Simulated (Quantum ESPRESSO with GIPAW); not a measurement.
# How the atoms sit in Cs₂InAgCl₆

Cs₂InAgCl₆ in the cubic space group Fm3̄m; a = 10.388 Å. Cell and atoms were relaxed with PBEsol in Quantum ESPRESSO with GIPAW.

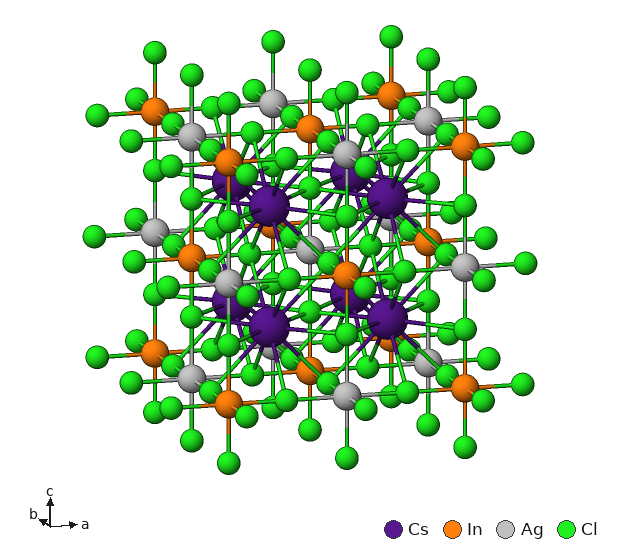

Atoms beyond the cell are drawn where they complete the neighbours of those inside.

**How many Cl atoms surround each Cs, and how are they arranged?** Twelve Cl, at the corners of a cuboctahedron, 3.67 Å away.

**By how many Cl atoms is In surrounded, and in which shape?** Six Cl, at the corners of a regular octahedron, 2.53 Å away.

**How many Cl atoms surround each Ag, and how are they arranged?** Six Cl, at the corners of a regular octahedron, 2.66 Å away.

**And seen from Cl: to which atoms is it bound?** To one Ag, four Cs and one In.

The run (Quantum ESPRESSO's pw.x, cell relaxation, PBEsol, Cs2InAgCl6, 10 atoms, k-mesh 3×3×3, cutoff 70 Ry) took 12 min on 4 MPI ranks of Arm Neoverse V1, shared host.

[This study's Quantum ESPRESSO runs used a patched development version (8.0dev).]
